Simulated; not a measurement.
# AlPH4 (triplet): wB97M-V, B2PLYP, RPA-PBE over vertical spin and charge gaps and displaced geometries, cc-pVDZ

How well do these functionals follow the top wave-function level for AlPH4 (triplet) over vertical spin and charge gaps and displaced geometries?

Method: cc-pVDZ, all electrons in the functionals, frozen cores in the correlation of double hybrids and RPA; program: unnamed code, Gaussian basis.

To be run: wB97M-V, B2PLYP, RPA-PBE, at charge 0, triplet; charge 0, singlet; charge 0, quintet; charge 1, doublet; charge 1, quartet; displaced geometry v1; displaced geometry v2.

21 further runs of the same task are left out: 1 for a known fault of the program, 7 that didn't finish, 13 set aside as unsound or not needed. Runs told in other sessions of the task aren't counted.

### Step 1. The geometry

The geometry is a PBE0/def2-TZVP stationary point (not a proven minimum).

6 atoms, charge 0, spin multiplicity 3.

Atoms are counted from 1 here; the program's logs count them from 0.

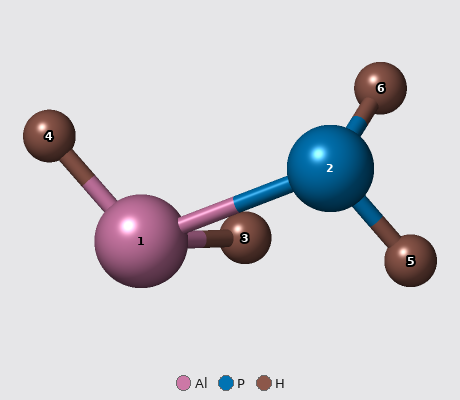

The geometry (aluminium pink, phosphorus blue, hydrogen brown); atoms are numbered from 1 in the order of the file.

Geometry (Å):

```
atom     x (Å)     y (Å)     z (Å)
 Al1   0.03557  -0.09937   1.31420
  P2   0.05638   0.10179  -1.12192
  H3  -1.21192  -0.90341   0.55779
  H4  -0.37930   1.29401   1.97040
  H5   0.14738  -1.22433  -1.60367
  H6  -1.24086   0.36565  -1.62792
```

No dispersion term is added; wB97M-V holds VV10 nonlocal correlation.

The geometry shown and the zero of energy belong to the point charge 0, triplet. The yardstick, UCCSDT(Q), and other wave-function levels (R restricted, U unrestricted, valence and pair active spaces) come from earlier runs.

### Step 2. wB97M-V, charge 0, triplet

Input file in.yaml:

```yaml
crystal:
  periodic: [false, false, false]
  atoms:
    - {symbol: Al, position_ang: [0.035572, -0.099368, 1.314200]}
    - {symbol: P, position_ang: [0.056378, 0.101792, -1.121922]}
    - {symbol: H, position_ang: [-1.211925, -0.903411, 0.557786]}
    - {symbol: H, position_ang: [-0.379300, 1.294008, 1.970397]}
    - {symbol: H, position_ang: [0.147375, -1.224328, -1.603666]}
    - {symbol: H, position_ang: [-1.240858, 0.365653, -1.627923]}
basis:
  gaussian: {orbitals: cc-pVDZ}
magnetization: {spin_polarized: true, initial_magnetization: 2}
hamiltonian: {xc: {name: wB97M-V}}
output: {orbitals: {seedname: orbitals}}
```

On the command line:

```bash
> dft run in.yaml --threads 1 --pin off --events-out ev --progress --plain --max-ram 2393MiB
```

Standard output (excerpt; [...] marks lines left out):

```text
Functional definition: wB97M-V
  name "wB97M-V"
  cite "Mardirossian & Head-Gordon, J. Chem. Phys. 144, 214110 (2016) doi:10.1063/1.4952647"
  cite "Becke, J. Chem. Phys. 107, 8554 (1997) doi:10.1063/1.475007"
  cite "Vydrov & Van Voorhis, J. Chem. Phys. 133, 244103 (2010) doi:10.1063/1.3521275"
  # Of w^i u^j: cxij and so on, Table III.
[...]
  gx(w, u) = 1 - cx + cx01*u + cx10*w
  gss(w, u) = css00 + css04*u^4 + css10*w + css20*w^2 + css43*w^4*u^3
  gos(w, u) = cos00 + cos10*w + (cos20 + cos21*u)*w^2 + (cos60 + cos61*u)*w^6
[...]
      + integral(e_c_pw_mod_opposite_spin*gos(b97_w_opposite, b97_u_opposite)) + vv10(b, c)
545 factors; integrals over basis functions are off by at most 1.3e-3 eV
198 factors; integrals over basis functions are off by at most 1.0e-5 eV
[...]
mean field -15946.14116253 eV, -586.0098790404 hartree, gradient 7.1e-5 eV, S^2 2.003902; 0 other end points of the search recorded, 0 dependent functions left out
reference -15946.14120509 eV, -586.0098806045 hartree; 17, 15 occupied and 39, 41 virtual orbitals, 545 factors
Total energy: -15946.14120509 eV, -586.0098806045 hartree
```

Wall time 10 s (1 thread of Arm Neoverse V2, shared host).

From the report: ⟨S²⟩ of the determinant 2.004 (pure triplet: 2.00).

### Step 3. wB97M-V, charge 0, singlet

in.yaml: that of step 2 with these lines changed.

```diff
@@ -11,3 +11,3 @@
   gaussian: {orbitals: cc-pVDZ}
-magnetization: {spin_polarized: true, initial_magnetization: 2}
+magnetization: {spin_polarized: true, initial_magnetization: 0}
 hamiltonian: {xc: {name: wB97M-V}}
```

Same command.

Standard output (excerpt; [...] marks lines left out):

```text
Functional definition: wB97M-V
  name "wB97M-V"
  cite "Mardirossian & Head-Gordon, J. Chem. Phys. 144, 214110 (2016) doi:10.1063/1.4952647"
  cite "Becke, J. Chem. Phys. 107, 8554 (1997) doi:10.1063/1.475007"
  cite "Vydrov & Van Voorhis, J. Chem. Phys. 133, 244103 (2010) doi:10.1063/1.3521275"
  # Of w^i u^j: cxij and so on, Table III.
[...]
  gx(w, u) = 1 - cx + cx01*u + cx10*w
  gss(w, u) = css00 + css04*u^4 + css10*w + css20*w^2 + css43*w^4*u^3
  gos(w, u) = cos00 + cos10*w + (cos20 + cos21*u)*w^2 + (cos60 + cos61*u)*w^6
[...]
      + integral(e_c_pw_mod_opposite_spin*gos(b97_w_opposite, b97_u_opposite)) + vv10(b, c)
545 factors; integrals over basis functions are off by at most 1.3e-3 eV
198 factors; integrals over basis functions are off by at most 1.0e-5 eV
[...]
mean field -15946.09251363 eV, -586.0080912262 hartree, gradient 2.4e-5 eV, S^2 0.921079; 5 other end points of the search recorded, 0 dependent functions left out
reference -15946.09255623 eV, -586.0080927915 hartree; 16, 16 occupied and 40, 40 virtual orbitals, 545 factors
Total energy: -15946.09255623 eV, -586.0080927915 hartree
```

Run time: 33 s. Hardware: 1 thread of Arm Neoverse V2, shared host.

From the report: ⟨S²⟩ of the determinant 0.921 (pure singlet: 0.00). The determinant of wB97M-V (⟨S²⟩ 0.92) is far from a pure spin state, so its energy mixes those of several spin states; that is harmless only where they are near-degenerate.

From charge 0, triplet: +0.049 eV.

### Step 4. wB97M-V, charge 0, quintet

in.yaml: that of step 3 with these lines changed.

```diff
@@ -11,3 +11,3 @@
   gaussian: {orbitals: cc-pVDZ}
-magnetization: {spin_polarized: true, initial_magnetization: 0}
+magnetization: {spin_polarized: true, initial_magnetization: 4}
 hamiltonian: {xc: {name: wB97M-V}}
```

Launched as before.

Standard output (excerpt; [...] marks lines left out):

```text
Functional definition: wB97M-V
  name "wB97M-V"
  cite "Mardirossian & Head-Gordon, J. Chem. Phys. 144, 214110 (2016) doi:10.1063/1.4952647"
  cite "Becke, J. Chem. Phys. 107, 8554 (1997) doi:10.1063/1.475007"
  cite "Vydrov & Van Voorhis, J. Chem. Phys. 133, 244103 (2010) doi:10.1063/1.3521275"
  # Of w^i u^j: cxij and so on, Table III.
[...]
  gx(w, u) = 1 - cx + cx01*u + cx10*w
  gss(w, u) = css00 + css04*u^4 + css10*w + css20*w^2 + css43*w^4*u^3
  gos(w, u) = cos00 + cos10*w + (cos20 + cos21*u)*w^2 + (cos60 + cos61*u)*w^6
[...]
      + integral(e_c_pw_mod_opposite_spin*gos(b97_w_opposite, b97_u_opposite)) + vv10(b, c)
545 factors; integrals over basis functions are off by at most 1.3e-3 eV
198 factors; integrals over basis functions are off by at most 1.0e-5 eV
[...]
mean field -15939.40968859 eV, -585.7625019358 hartree, gradient 2.2e-5 eV, S^2 6.013520; 6 other end points of the search recorded, 0 dependent functions left out
reference -15939.40972858 eV, -585.7625034053 hartree; 18, 14 occupied and 38, 42 virtual orbitals, 545 factors
Total energy: -15939.40972858 eV, -585.7625034053 hartree
```

Wall time 16 s (1 thread of Arm Neoverse V2, shared host).

From the report: ⟨S²⟩ of the determinant 6.014 (pure quintet: 6.00).

From charge 0, triplet: +6.731 eV.

### Step 5. wB97M-V, charge 1, doublet

in.yaml: that of step 4 with these lines changed.

```diff
@@ -11,3 +11,4 @@
   gaussian: {orbitals: cc-pVDZ}
-magnetization: {spin_polarized: true, initial_magnetization: 4}
+total_charge: 1
+magnetization: {spin_polarized: true, initial_magnetization: 1}
 hamiltonian: {xc: {name: wB97M-V}}
```

The command is unchanged.

Standard output (excerpt; [...] marks lines left out):

```text
Functional definition: wB97M-V
  name "wB97M-V"
  cite "Mardirossian & Head-Gordon, J. Chem. Phys. 144, 214110 (2016) doi:10.1063/1.4952647"
  cite "Becke, J. Chem. Phys. 107, 8554 (1997) doi:10.1063/1.475007"
  cite "Vydrov & Van Voorhis, J. Chem. Phys. 133, 244103 (2010) doi:10.1063/1.3521275"
  # Of w^i u^j: cxij and so on, Table III.
[...]
  gx(w, u) = 1 - cx + cx01*u + cx10*w
  gss(w, u) = css00 + css04*u^4 + css10*w + css20*w^2 + css43*w^4*u^3
  gos(w, u) = cos00 + cos10*w + (cos20 + cos21*u)*w^2 + (cos60 + cos61*u)*w^6
[...]
      + integral(e_c_pw_mod_opposite_spin*gos(b97_w_opposite, b97_u_opposite)) + vv10(b, c)
545 factors; integrals over basis functions are off by at most 1.3e-3 eV
198 factors; integrals over basis functions are off by at most 1.0e-5 eV
[...]
mean field -15938.86981736 eV, -585.7426620340 hartree, gradient 6.4e-5 eV, S^2 0.753428; 2 other end points of the search recorded, 0 dependent functions left out
reference -15938.86986215 eV, -585.7426636801 hartree; 16, 15 occupied and 40, 41 virtual orbitals, 545 factors
Total energy: -15938.86986215 eV, -585.7426636801 hartree
```

Wall time 11 s (1 thread of Arm Neoverse V2, shared host).

From the report: ⟨S²⟩ of the determinant 0.753 (pure doublet: 0.75).

From charge 0, triplet: +7.271 eV.

### Step 6. wB97M-V, charge 1, quartet

in.yaml: that of step 5 with these lines changed.

```diff
@@ -12,4 +12,4 @@
 total_charge: 1
-magnetization: {spin_polarized: true, initial_magnetization: 1}
+magnetization: {spin_polarized: true, initial_magnetization: 3}
 hamiltonian: {xc: {name: wB97M-V}}
-output: {orbitals: {seedname: orbitals}}
+output: {forces: true, orbitals: {seedname: orbitals}}
```

The command is unchanged.

Standard output (excerpt; [...] marks lines left out):

```text
Functional definition: wB97M-V
  name "wB97M-V"
  cite "Mardirossian & Head-Gordon, J. Chem. Phys. 144, 214110 (2016) doi:10.1063/1.4952647"
  cite "Becke, J. Chem. Phys. 107, 8554 (1997) doi:10.1063/1.475007"
  cite "Vydrov & Van Voorhis, J. Chem. Phys. 133, 244103 (2010) doi:10.1063/1.3521275"
  # Of w^i u^j: cxij and so on, Table III.
[...]
  gx(w, u) = 1 - cx + cx01*u + cx10*w
  gss(w, u) = css00 + css04*u^4 + css10*w + css20*w^2 + css43*w^4*u^3
  gos(w, u) = cos00 + cos10*w + (cos20 + cos21*u)*w^2 + (cos60 + cos61*u)*w^6
[...]
      + integral(e_c_pw_mod_opposite_spin*gos(b97_w_opposite, b97_u_opposite)) + vv10(b, c)
545 factors; integrals over basis functions are off by at most 1.3e-3 eV
198 factors; integrals over basis functions are off by at most 1.0e-5 eV
[...]
mean field -15935.53896211 eV, -585.6202553613 hartree, gradient 1.8e-5 eV, S^2 3.762220; 2 other end points of the search recorded, 0 dependent functions left out
[...]
reference -15935.53900414 eV, -585.6202569060 hartree; 17, 14 occupied and 39, 42 virtual orbitals, 545 factors
Total energy: -15935.53900414 eV, -585.6202569060 hartree
Atom 0 at     0.035572    -0.099368     1.314200 Å, force     2.269710    -0.834024     0.740116 eV/Å
Atom 1 at     0.056378     0.101792    -1.121922 Å, force     0.241363     0.311882    -1.086557 eV/Å
Atom 2 at    -1.211925    -0.903411     0.557786 Å, force    -1.682860    -0.430104     0.455347 eV/Å
Atom 3 at    -0.379300     1.294008     1.970397 Å, force    -0.982933     0.826131     0.216565 eV/Å
Atom 4 at     0.147375    -1.224328    -1.603666 Å, force     0.169376    -0.147405    -0.105235 eV/Å
Atom 5 at    -1.240858     0.365653    -1.627923 Å, force    -0.014655     0.273521    -0.220235 eV/Å
Dipole moment:    -0.211443    -0.036321     0.187342 e Å
```

It took 18 s on 1 thread of Arm Neoverse V2, shared host.

From the report: ⟨S²⟩ of the determinant 3.762 (pure quartet: 3.75).

From charge 0, triplet: +10.602 eV.

### Step 7. wB97M-V, displaced geometry v1

Input file in.yaml:

```yaml
crystal:
  periodic: [false, false, false]
  atoms:
    - {symbol: Al, position_ang: [0.038279, -0.091360, 1.322886]}
    - {symbol: P, position_ang: [0.058252, 0.093658, -1.124389]}
    - {symbol: H, position_ang: [-1.162087, -0.852235, 0.512706]}
    - {symbol: H, position_ang: [-0.432239, 1.282370, 1.955119]}
    - {symbol: H, position_ang: [0.052051, -1.219787, -1.670433]}
    - {symbol: H, position_ang: [-1.272471, 0.357175, -1.657506]}
basis:
  gaussian: {orbitals: cc-pVDZ}
magnetization: {spin_polarized: true, initial_magnetization: 2}
hamiltonian: {xc: {name: wB97M-V}}
output: {orbitals: {seedname: orbitals}}
```

The command is unchanged.

Standard output (excerpt; [...] marks lines left out):

```text
Functional definition: wB97M-V
  name "wB97M-V"
  cite "Mardirossian & Head-Gordon, J. Chem. Phys. 144, 214110 (2016) doi:10.1063/1.4952647"
  cite "Becke, J. Chem. Phys. 107, 8554 (1997) doi:10.1063/1.475007"
  cite "Vydrov & Van Voorhis, J. Chem. Phys. 133, 244103 (2010) doi:10.1063/1.3521275"
  # Of w^i u^j: cxij and so on, Table III.
[...]
  gx(w, u) = 1 - cx + cx01*u + cx10*w
  gss(w, u) = css00 + css04*u^4 + css10*w + css20*w^2 + css43*w^4*u^3
  gos(w, u) = cos00 + cos10*w + (cos20 + cos21*u)*w^2 + (cos60 + cos61*u)*w^6
[...]
      + integral(e_c_pw_mod_opposite_spin*gos(b97_w_opposite, b97_u_opposite)) + vv10(b, c)
545 factors; integrals over basis functions are off by at most 1.2e-3 eV
198 factors; integrals over basis functions are off by at most 1.0e-5 eV
[...]
mean field -15946.10069009 eV, -586.0083917055 hartree, gradient 5.2e-5 eV, S^2 2.003709; 0 other end points of the search recorded, 0 dependent functions left out
reference -15946.10073250 eV, -586.0083932641 hartree; 17, 15 occupied and 39, 41 virtual orbitals, 545 factors
Total energy: -15946.10073250 eV, -586.0083932641 hartree
```

Wall time 11 s (1 thread of Arm Neoverse V2, shared host).

From the report: ⟨S²⟩ of the determinant 2.004 (pure triplet: 2.00).

From charge 0, triplet: +0.040 eV.

### Step 8. wB97M-V, displaced geometry v2

Input file in.yaml:

```yaml
crystal:
  periodic: [false, false, false]
  atoms:
    - {symbol: Al, position_ang: [0.120823, -0.098999, 1.310334]}
    - {symbol: P, position_ang: [-0.023245, 0.110535, -1.114195]}
    - {symbol: H, position_ang: [-1.214928, -0.927092, 0.557333]}
    - {symbol: H, position_ang: [-0.299194, 1.215058, 1.988158]}
    - {symbol: H, position_ang: [0.124422, -1.322412, -1.688788]}
    - {symbol: H, position_ang: [-1.130281, 0.287833, -1.694079]}
basis:
  gaussian: {orbitals: cc-pVDZ}
magnetization: {spin_polarized: true, initial_magnetization: 2}
hamiltonian: {xc: {name: wB97M-V}}
output: {forces: true, orbitals: {seedname: orbitals}}
```

The command is unchanged.

Standard output (excerpt; [...] marks lines left out):

```text
Functional definition: wB97M-V
  name "wB97M-V"
  cite "Mardirossian & Head-Gordon, J. Chem. Phys. 144, 214110 (2016) doi:10.1063/1.4952647"
  cite "Becke, J. Chem. Phys. 107, 8554 (1997) doi:10.1063/1.475007"
  cite "Vydrov & Van Voorhis, J. Chem. Phys. 133, 244103 (2010) doi:10.1063/1.3521275"
  # Of w^i u^j: cxij and so on, Table III.
[...]
  gx(w, u) = 1 - cx + cx01*u + cx10*w
  gss(w, u) = css00 + css04*u^4 + css10*w + css20*w^2 + css43*w^4*u^3
  gos(w, u) = cos00 + cos10*w + (cos20 + cos21*u)*w^2 + (cos60 + cos61*u)*w^6
[...]
      + integral(e_c_pw_mod_opposite_spin*gos(b97_w_opposite, b97_u_opposite)) + vv10(b, c)
546 factors; integrals over basis functions are off by at most 8.9e-4 eV
198 factors; integrals over basis functions are off by at most 1.1e-5 eV
[...]
mean field -15945.52968971 eV, -585.9874078285 hartree, gradient 6.7e-5 eV, S^2 2.003916; 0 other end points of the search recorded, 0 dependent functions left out
[...]
reference -15945.52973221 eV, -585.9874093904 hartree; 17, 15 occupied and 39, 41 virtual orbitals, 546 factors
Total energy: -15945.52973221 eV, -585.9874093904 hartree
Atom 0 at     0.120823    -0.098999     1.310334 Å, force    -0.340905    -1.026653    -0.368980 eV/Å
Atom 1 at    -0.023245     0.110535    -1.114195 Å, force     4.933100    -2.646755     0.842401 eV/Å
Atom 2 at    -1.214928    -0.927092     0.557333 Å, force     0.325601     0.190201     0.320650 eV/Å
Atom 3 at    -0.299194     1.215058     1.988158 Å, force    -0.196257     0.730366     0.353473 eV/Å
Atom 4 at     0.124422    -1.322412    -1.688788 Å, force    -0.028619     1.872452     0.883943 eV/Å
Atom 5 at    -1.130281     0.287833    -1.694079 Å, force    -4.692921     0.880389    -2.031487 eV/Å
Dipole moment:     0.011846    -0.051741    -0.273969 e Å
```

Wall time 11 s (1 thread of Arm Neoverse V2, shared host).

From the report: ⟨S²⟩ of the determinant 2.004 (pure triplet: 2.00).

From charge 0, triplet: +0.611 eV.

### Step 9. B2PLYP, charge 0, triplet

Input file in.yaml:

```yaml
crystal:
  periodic: [false, false, false]
  atoms:
    - {symbol: Al, position_ang: [0.035572, -0.099368, 1.314200]}
    - {symbol: P, position_ang: [0.056378, 0.101792, -1.121922]}
    - {symbol: H, position_ang: [-1.211925, -0.903411, 0.557786]}
    - {symbol: H, position_ang: [-0.379300, 1.294008, 1.970397]}
    - {symbol: H, position_ang: [0.147375, -1.224328, -1.603666]}
    - {symbol: H, position_ang: [-1.240858, 0.365653, -1.627923]}
basis:
  gaussian: {orbitals: cc-pVDZ}
magnetization: {spin_polarized: true, initial_magnetization: 2}
hamiltonian: {xc: {name: B2PLYP}}
correlation: {electrons: outside_noble_gas}
```

The command is unchanged.

Standard output (excerpt; [...] marks lines left out):

```text
Functional definition: B2PLYP
  name "B2PLYP"
  cite "Grimme, J. Chem. Phys. 124, 034108 (2006) doi:10.1063/1.2148954"
  cite "Becke, Phys. Rev. A 38, 3098 (1988) doi:10.1103/PhysRevA.38.3098"
  cite "Lee, Yang & Parr, Phys. Rev. B 37, 785 (1988) doi:10.1103/PhysRevB.37.785"
[...]
545 factors; integrals over basis functions are off by at most 1.3e-3 eV
[...]
mean field -15938.99484147 eV, -585.7472565851 hartree, gradient 8.8e-6 eV, S^2 2.010533; 0 other end points of the search recorded, 0 dependent functions left out
10 core orbitals not correlated: weight in the atoms' cores, before any rotation towards them, 1.000 or more for the frozen orbitals, at most 0.000 for the correlated occupied ones
reference -15938.99498795 eV, -585.7472619683 hartree; 7, 5 occupied and 39, 41 virtual orbitals, 545 factors
second order -6.16768855 eV of doubles, -0.00000000 eV of singles
Total energy: -15940.66026386 eV, -585.8084597291 hartree
```

Wall time 2.3 s (1 thread of Arm Neoverse V2, shared host).

From the report: ⟨S²⟩ of the determinant 2.011 (pure triplet: 2.00).

### Step 10. B2PLYP, charge 0, singlet

in.yaml: that of step 9 with these lines changed.

```diff
@@ -11,3 +11,3 @@
   gaussian: {orbitals: cc-pVDZ}
-magnetization: {spin_polarized: true, initial_magnetization: 2}
+magnetization: {spin_polarized: true, initial_magnetization: 0}
 hamiltonian: {xc: {name: B2PLYP}}
```

The command is unchanged.

Standard output (excerpt; [...] marks lines left out):

```text
Functional definition: B2PLYP
  name "B2PLYP"
  cite "Grimme, J. Chem. Phys. 124, 034108 (2006) doi:10.1063/1.2148954"
  cite "Becke, Phys. Rev. A 38, 3098 (1988) doi:10.1103/PhysRevA.38.3098"
  cite "Lee, Yang & Parr, Phys. Rev. B 37, 785 (1988) doi:10.1103/PhysRevB.37.785"
[...]
545 factors; integrals over basis functions are off by at most 1.3e-3 eV
[...]
mean field -15938.92468155 eV, -585.7446782557 hartree, gradient 4.8e-6 eV, S^2 1.002578; 6 other end points of the search recorded, 0 dependent functions left out
10 core orbitals not correlated: weight in the atoms' cores, before any rotation towards them, 1.000 or more for the frozen orbitals, at most 0.000 for the correlated occupied ones
reference -15938.92482730 eV, -585.7446836121 hartree; 6, 6 occupied and 40, 40 virtual orbitals, 545 factors
second order -6.17734842 eV of doubles, -0.00000000 eV of singles
Total energy: -15940.59271137 eV, -585.8059772212 hartree
```

Wall time 7 s (1 thread of Arm Neoverse V2, shared host).

From the report: ⟨S²⟩ of the determinant 1.003 (pure singlet: 0.00). The determinant of B2PLYP (⟨S²⟩ 1.00) is far from a pure spin state, so its energy mixes those of several spin states; that is harmless only where they are near-degenerate.

From charge 0, triplet: +0.068 eV.

### Step 11. B2PLYP, charge 0, quintet

in.yaml: that of step 10 with these lines changed.

```diff
@@ -11,3 +11,3 @@
   gaussian: {orbitals: cc-pVDZ}
-magnetization: {spin_polarized: true, initial_magnetization: 0}
+magnetization: {spin_polarized: true, initial_magnetization: 4}
 hamiltonian: {xc: {name: B2PLYP}}
```

The command is unchanged.

Standard output (excerpt; [...] marks lines left out):

```text
Functional definition: B2PLYP
  name "B2PLYP"
  cite "Grimme, J. Chem. Phys. 124, 034108 (2006) doi:10.1063/1.2148954"
  cite "Becke, Phys. Rev. A 38, 3098 (1988) doi:10.1103/PhysRevA.38.3098"
  cite "Lee, Yang & Parr, Phys. Rev. B 37, 785 (1988) doi:10.1103/PhysRevB.37.785"
[...]
545 factors; integrals over basis functions are off by at most 1.3e-3 eV
[...]
mean field -15932.56858854 eV, -585.5110961461 hartree, gradient 8.8e-6 eV, S^2 6.028670; 13 other end points of the search recorded, 0 dependent functions left out
10 core orbitals not correlated: weight in the atoms' cores, before any rotation towards them, 1.000 or more for the frozen orbitals, at most 0.000 for the correlated occupied ones
reference -15932.56873727 eV, -585.5111016118 hartree; 8, 4 occupied and 38, 42 virtual orbitals, 545 factors
second order -5.87256324 eV of doubles, -0.00000000 eV of singles
Total energy: -15934.15432935 eV, -585.5693710458 hartree
```

Run time: 12 s. Hardware: 1 thread of Arm Neoverse V2, shared host.

From the report: ⟨S²⟩ of the determinant 6.029 (pure quintet: 6.00).

From charge 0, triplet: +6.506 eV.

### Step 12. B2PLYP, charge 1, doublet

in.yaml: that of step 11 with these lines changed.

```diff
@@ -11,3 +11,4 @@
   gaussian: {orbitals: cc-pVDZ}
-magnetization: {spin_polarized: true, initial_magnetization: 4}
+total_charge: 1
+magnetization: {spin_polarized: true, initial_magnetization: 1}
 hamiltonian: {xc: {name: B2PLYP}}
```

Launched as before.

Standard output (excerpt; [...] marks lines left out):

```text
Functional definition: B2PLYP
  name "B2PLYP"
  cite "Grimme, J. Chem. Phys. 124, 034108 (2006) doi:10.1063/1.2148954"
  cite "Becke, Phys. Rev. A 38, 3098 (1988) doi:10.1103/PhysRevA.38.3098"
  cite "Lee, Yang & Parr, Phys. Rev. B 37, 785 (1988) doi:10.1103/PhysRevB.37.785"
[...]
545 factors; integrals over basis functions are off by at most 1.3e-3 eV
[...]
mean field -15931.70002727 eV, -585.4791771082 hartree, gradient 4.7e-6 eV, S^2 0.758847; 2 other end points of the search recorded, 0 dependent functions left out
10 core orbitals not correlated: weight in the atoms' cores, before any rotation towards them, 1.000 or more for the frozen orbitals, at most 0.000 for the correlated occupied ones
reference -15931.70017966 eV, -585.4791827081 hartree; 6, 5 occupied and 40, 41 virtual orbitals, 545 factors
second order -5.95415359 eV of doubles, -0.00000000 eV of singles
Total energy: -15933.30780112 eV, -585.5382617074 hartree
```

Wall time 3 s (1 thread of Arm Neoverse V2, shared host).

From the report: ⟨S²⟩ of the determinant 0.759 (pure doublet: 0.75).

From charge 0, triplet: +7.352 eV.

(Continued in part 2 of 2.)
